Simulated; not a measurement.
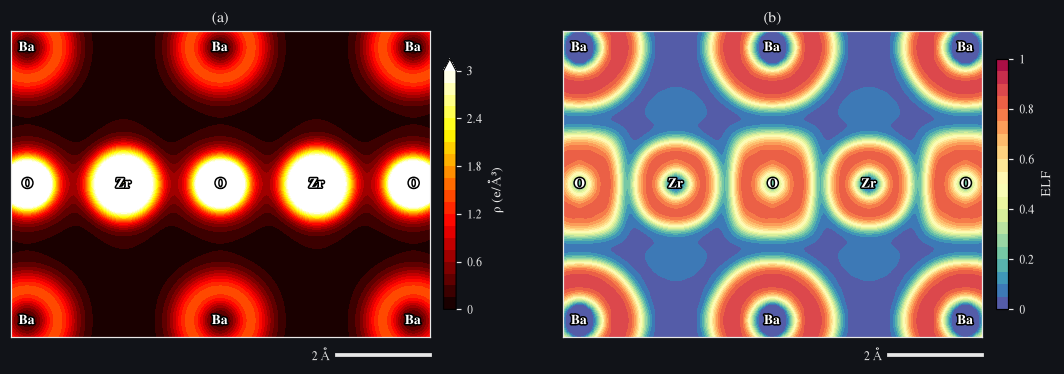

BaZrO3. (a) valence electron density; (b) electron localisation function on the (11̄0) plane of the conventional cell.

Space group Pm-3m; computed pressure about 8 GPa in this cell.

The calculation used DFT PBE, scalar-relativistic, plane waves, PAW.

Core electrons are frozen (PAW), so the fields are smoothed inside the atomic spheres.

> Interpret the plot.

- The plane passes through Ba, Zr and O nuclei.
- Zr–O (2.08 Å): ρ is about 0.7 e/Å³ halfway; the ELF peaks at about 0.85 in the valence shell of O, 0.6 Å from its nucleus, and drops to about 0.20 between the two atoms; no shared electron pair shows on this line.
- Ba–O (2.94 Å): the density is about 0.16 e/Å³ at the midpoint; the ELF is about 0.10 at the midpoint; a closed-shell, largely ionic contact.
- Between the atoms the lowest density in this plane is 0.03 e/Å³.
- The features right at Ba and Zr lie inside the PAW spheres, where the map follows smoothed inner orbitals and isn't to be read closely.

> Does the calculation make it a metal, or give it a gap?

It is gapped, with a Kohn–Sham gap of 3.3 eV on the k-point mesh (the band edges may lie off the mesh, which would make the gap smaller).

Cost: the PBE single point behind this (5 atoms in its input) took 1.8 s on one thread of AMD EPYC 9R45 (Zen 5). Command: `dft run input.yaml --threads 1 --pin off --max-ram 2048MiB --backend cpu --events-out ev --progress --plain --runs-dir out`. The host was shared, so the time is rough. The program was a development build.
